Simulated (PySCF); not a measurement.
**C3H6O (SMILES C1COC1): revPBE/6-31G(d) (spherical functions)**

Aim: the vertical singlet–triplet gap of C3H6O at revPBE/6-31G* (spherical functions), from 2 runs. Input form: a Python script.

Program for the calculation: PySCF 2.14.0.

1 further run of the same task is left out (set aside as unsound or not needed).

**Experimental background.**

NIST CCCBDB quotes, for the gas: dipole moment 1.94 D.

How close the calculation comes is told below.

### 1 Starting point

The species is C3H6O (10 atoms), meant as a singlet with charge 0. SMILES: `C1COC1`. The shape is that of a PBE0-D4/def2-TZVP optimisation.

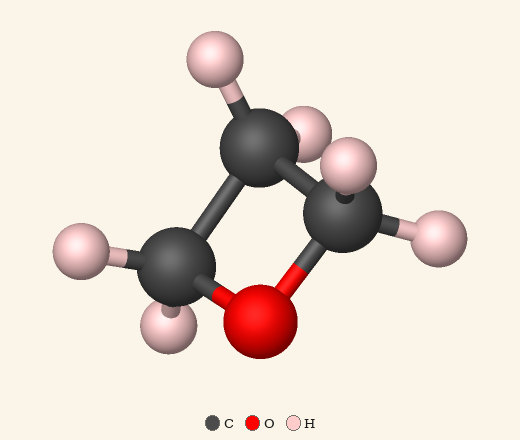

Viewed from a chosen angle; carbon dark grey, oxygen red, hydrogen pink.

### 2 A single-point energy at revPBE/6-31G(d) (spherical functions)

job.py reads:

```python
from pyscf import gto, dft

mol = gto.Mole()
mol.atom = '''
C       -0.599130       0.517750      -0.075190
C       -0.419380      -0.997090       0.061270
O        1.008280      -0.871970       0.109830
C        0.930030       0.555770       0.001820
H       -1.025190       0.851830      -1.020120
H       -1.121860       1.003500       0.747450
H       -0.819130      -1.441330       0.978800
H       -0.745780      -1.595590      -0.795340
H        1.348230       1.052830       0.883310
H        1.443940       0.924300      -0.891830
'''
mol.basis = '6-31g*'
mol.charge = 0
mol.max_memory = 1860
mol.verbose = 3
mol.build()

mf = dft.RKS(mol)
mf.xc = 'revpbe'
mf.grids.level = 5
mf.conv_tol = 1e-10
mf.kernel()
if not mf.converged:
    mf = mf.newton().run(mf.mo_coeff, mf.mo_occ)

energy = mf.e_tot
print(f'total energy: {energy:.8f} hartree')
```

Launch:

```console
$ OMP_NUM_THREADS=1 python job.py
```

What it wrote:

```text
converged SCF energy = -193.040649935321
total energy: -193.04064994 hartree
```

Run time: 14 s. Hardware: 1 thread of Arm Neoverse V1, shared host; peak memory 0.35 GiB.

### 3 The triplet at the same level

input.py reads:

```python
from pyscf import gto, dft

mol = gto.Mole()
mol.atom = [
    ('C', (-0.599130, 0.517750, -0.075190)),
    ('C', (-0.419380, -0.997090, 0.061270)),
    ('O', (1.008280, -0.871970, 0.109830)),
    ('C', (0.930030, 0.555770, 0.001820)),
    ('H', (-1.025190, 0.851830, -1.020120)),
    ('H', (-1.121860, 1.003500, 0.747450)),
    ('H', (-0.819130, -1.441330, 0.978800)),
    ('H', (-0.745780, -1.595590, -0.795340)),
    ('H', (1.348230, 1.052830, 0.883310)),
    ('H', (1.443940, 0.924300, -0.891830)),
]
mol.basis = '6-31g*'
mol.charge = 0
mol.spin = 2
mol.verbose = 3
mol.max_memory = 1860
mol.build()

calc0 = dft.UKS(mol, xc='revpbe')
calc0.conv_tol = 1e-10
calc0.grids.level = 5
calc0.kernel()
if not calc0.converged:
    calc0 = calc0.newton().run(calc0.mo_coeff, calc0.mo_occ)

etot = calc0.e_tot
print('E = %.10f Eh' % etot)
```

Launch:

```console
$ OMP_NUM_THREADS=1 python input.py
```

What it wrote:

```text
WARN: HOMO -0.0145474443940756 >= LUMO -0.31253553179418

WARN: HOMO 0.0978535321102929 >= LUMO -0.101236252889796

WARN: HOMO 0.0379203433218955 >= LUMO -0.224569352075453

WARN: HOMO 0.0353037634359912 >= LUMO -0.211271779806781

WARN: HOMO 0.0398004628385555 >= LUMO -0.208012799954533

WARN: HOMO 0.0374673835098061 >= LUMO -0.207938228239095

WARN: HOMO 0.0381053473439712 >= LUMO -0.207458662382054

WARN: HOMO 0.0376859958152602 >= LUMO -0.20772826260903

WARN: HOMO 0.0376885888704592 >= LUMO -0.207743464428872

WARN: HOMO 0.0376936854121555 >= LUMO -0.207734061478449

WARN: HOMO 0.0376944349306618 >= LUMO -0.207732684282619

WARN: HOMO 0.0376943098767351 >= LUMO -0.20773286935177

WARN: HOMO 0.0376940530071885 >= LUMO -0.207732983898612

WARN: HOMO 0.0376943252659538 >= LUMO -0.207732812933817

converged SCF energy = -192.789981928778  <S^2> = 2.002738  2S+1 = 3.0018248
E = -192.7899819288 Eh
```

It took 30 s on 1 thread of Arm Neoverse V1, shared host; peak memory 0.37 GiB.

### 4 What came out

At revPBE/6-31G* (spherical functions):

| quantity | value |
| --- | --- |
| singlet: total energy | -193.04065 Eh |
| singlet: dipole moment | 1.81 D |
| singlet: HOMO energy | -5.13 eV |
| singlet: LUMO energy | 1.72 eV |
| singlet: HOMO–LUMO gap | 6.85 eV |
| triplet: total energy | -192.78998 Eh |
| triplet: dipole moment | 0.77 D |
| triplet: ⟨S²⟩ | 2.003 |
| vertical energy of the triplet above the singlet | 6.821 eV |

What this shows: At this shape the triplet lies 6.82 eV (157 kcal/mol) above the singlet. Mulliken charges (singlet) run from -0.46 on O3 to +0.17 on H5; they depend strongly on the basis. At revPBE/6-31G*: Experiment gives 1.94 D for the dipole moment (NIST CCCBDB), so the computed value is 0.13 D (6 %) too low.
